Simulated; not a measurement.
**Predicting a coupling of RbVF3 from a short series in isotropic strain**

How does one exchange coupling of RbVF3 follow strain? One row of the series is withheld as a test of the fit.

Method: PBEsol with U = 3.2 eV on V d; plane-wave spin-polarised DFT, collinear, PAW, exchange couplings from one run's states; PAW set soft_1.

### 1. The structure

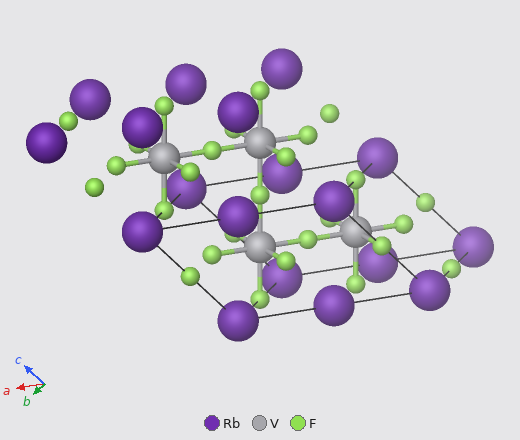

Start, viewed from a free direction; rubidium purple, vanadium grey, fluorine green. 1×1×2 cells are drawn. Some periodic images of atoms are drawn too.

### 2. The reference run

File input.yaml:

```yaml
crystal:
  lattice:
    - [8.364, 0.0, 0.0]
    - [4.182, 4.182, 0.0]
    - [4.182, 0.0, 4.182]
  atoms:
    - { symbol: Rb, position: [0.0, 0.0, 0.0] }
    - { symbol: Rb, position: [0.5, 0.0, 0.0] }
    - { symbol: V, position: [0.75, 0.5, 0.5], spin: 2.2 }
    - { symbol: V, position: [0.25, 0.5, 0.5], spin: -2.2 }
    - { symbol: F, position: [0.0, 0.5, 0.0] }
    - { symbol: F, position: [0.5, 0.5, 0.0] }
    - { symbol: F, position: [0.5, 0.5, 0.5] }
    - { symbol: F, position: [0.0, 0.5, 0.5] }
    - { symbol: F, position: [0.0, 0.0, 0.5] }
    - { symbol: F, position: [0.5, 0.0, 0.5] }
magnetization:
  spin_polarized: true
kpoints:
  mp_grid: { grid: [4, 8, 8] }
  band_path:
    path:
      - [0.0, 0.0, 0.0]
      - [0.0, 0.5, 0.0]
      - [0.25, 0.625, 0.25]
      - [0.75, 0.75, 0.375]
      - [0.0, 0.0, 0.0]
      - [0.5, 0.5, 0.5]
      - [0.5, 0.75, 0.25]
    npoints: 11
hamiltonian:
  xc: pbesol
  hubbard:
    sites: [{ species: V, l: d, u_eff: 3.2, starting_ns: occupation_matrices }]
    projectors: ortho-atomic
  pseudopotentials: { kind: paw, paw: { folder: soft_1 }, xc_functional: pbe }
scf:
  occupations: { method: fermi_dirac, width: 0.05 }
  lower_state_search: "off"
output:
  write_bands: true
  eigenstates:
    nscf_kmesh: { grid: [4, 8, 8] }
    top_band: c86
    exchange_couplings: { magnetic: [{ species: V }] }
checkpoint:
  read: ground.run
```

The run is started by

```
dft run input.yaml --threads 4 --pin off --max-ram 8192MiB --backend cpu --events-out ev --progress --plain --runs-dir out
```

Numbers of over 12 decimals in the logs are rounded to 6 here.

The program printed:

```text
[...]
k-point 1 ↑: bands = [... 39 lower, 3.4453, 7.0685, 7.1010, 7.1010, 10.7951, 11.3927, 11.5061, 12.7689, ... 9 higher]
  k-point 2 ↑: bands = [... 39 lower, 3.4393, 7.0766, 7.1766, 7.1766, 11.3638, 11.4074, 11.7857, 12.7701, ... 9 higher]
  k-point 18 ↓: bands = [... 39 lower, 3.1791, 7.1717, 7.1913, 7.1913, 11.7868, 11.7868, 12.7259, 12.7461, ... 9 higher]
Occupation matrices written to <dir>
[key lines of the parts left out:]
SCF converged after 13 iterations
Magnetization: 0.0000 μB (43.0000 up, 43.0000 down)
Free energy (F): -17014.788003 eV
Fermi energy:    9.028710 eV
```

Run time: 1.9 min. Hardware: 4 threads of Intel Xeon Platinum 8488C (Sapphire Rapids), shared host; peak memory 2.2 GiB; 7.3 min of CPU time.

The state is antiferromagnetic, the couplings are taken by the formula for constrained moments, and E = −Σ J_ij e_i·e_j over ordered pairs of unit vectors. The series follows the V–V pairs at 4.18 Å that are the strongest in this run. The other runs scale the cell and the atoms with it by 1 + ε, without relaxing, and converge the same order anew.

### 3. The series

| strain ε (%) | J (meV) | mean-field temperature (K) | largest moment (μB) | cheapest rotation on the mesh | gap |
| --- | --- | --- | --- | --- | --- |
| -4 | -4.677 | 218 | 2.15 | not negative | open |
| -2 | -3.58 | 167 | 2.20 | not negative | open |
| -1 | ? | ? | ? | ? | ? |
| 0 | -2.789 | 130 | 2.25 | not negative | open |
| +1 | -2.473 | 115 | 2.27 | not negative | open |
| +2 | -2.187 | 102 | 2.29 | not negative | open |
| +4 | -1.729 | 80.6 | 2.33 | not negative | open |

The cheapest rotation is the lowest energy of a small turn of the moments; a negative one marks a state that is not the lowest by its couplings. Wanted: J at strain ε = -1 %.

### 4. The fit

J is a net of several terms, and no law is assured; as a first guess try a power of the distance, |J| ∝ d^(−n), a straight line of ln|J| against ln(1 + ε): ln|J| = a + b ln(1 + ε), with n = −b.

| x = ln(1 + ε) | y = ln\|J\| | x − x̄ | y − ȳ | fit |
| --- | --- | --- | --- | --- |
| -0.04082 | 1.543 | -0.0421 | 0.529 | 1.536 |
| -0.02020 | 1.275 | -0.0215 | 0.262 | 1.280 |
| 0 | 1.026 | -0.00132 | 0.0125 | 1.030 |
| 0.009950 | 0.9054 | 0.00863 | -0.108 | 0.9061 |
| 0.01980 | 0.7825 | 0.0185 | -0.231 | 0.7838 |
| 0.03922 | 0.5475 | 0.0379 | -0.466 | 0.5428 |

With x̄ = 0.001325 and ȳ = 1.013, least squares gives b = Σ(x − x̄)(y − ȳ)/Σ(x − x̄)² = -12.41 and a = ȳ − b x̄ = 1.030. At x = -0.01005 the line gives y = 1.154, so J = -3.17 meV.

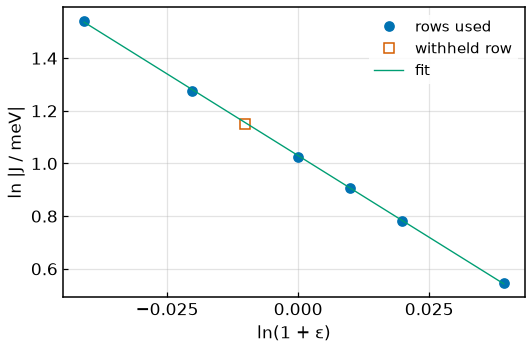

The straight-line fit, with the withheld run beside it.

### 5. Summary of results

```yaml
j_predicted_by_the_fit: -3.17 meV
j_of_the_withheld_run: -3.15 meV
mean_field_temperature_of_the_withheld_run: 147 K
largest_moment_of_the_withheld_run: 2.22 μB
its_cheapest_rotation_and_gap: not negative, open
```

**Reading.** The fit predicts -3.17 meV, and the withheld run gave -3.15 meV: a miss of under 1 %. The line holds the rows used within 1 % of J.

What this leaves open: Computed site moments are counted inside spheres whose size follows the cell. Atoms were strained with the cell and not relaxed. Temperatures are mean-field values for classical spins, which lie above the model's own transition. Against total energies, these couplings put the other orders at 11 meV («antiferro q=(0,1/2,1/2) +−», self-consistent 11), 22 meV («antiferro q=(0,0,1/2) +−», self-consistent 22) and 33 meV («ferro +», self-consistent 33) a magnetic atom above «antiferro q=(1/2,1/2,1/2) +−» (free energies at a smearing of 0.05 eV; pairs out to 10.2 Å, the last 1 Å of which moves the sums by up to 0.0025 meV; q in fractions of the reciprocal vectors of the smallest cell). The cell is a database entry; whether it is the phase that this substance takes at low temperature was not checked, so the results belong to this structure alone. The program's own search for lower states was off in the run that this rests on.

[Logs and program files are shortened in this print: banners, set-up blocks, solver, clock and traceback lines can be left out without a mark of their own.]

[Logs are printed without paths, hosts, clocks, repeated set-up lines and the standing remarks that a program may print on its own settings, such as how far it seeks lower states.]

[Hosts, paths, dates, database ids (printed as entryN), source tags and the programs' standing remarks are cut or masked in the printed files.]

[Where a cell is said to come from a database of computed structures, the database is the Materials Project.]
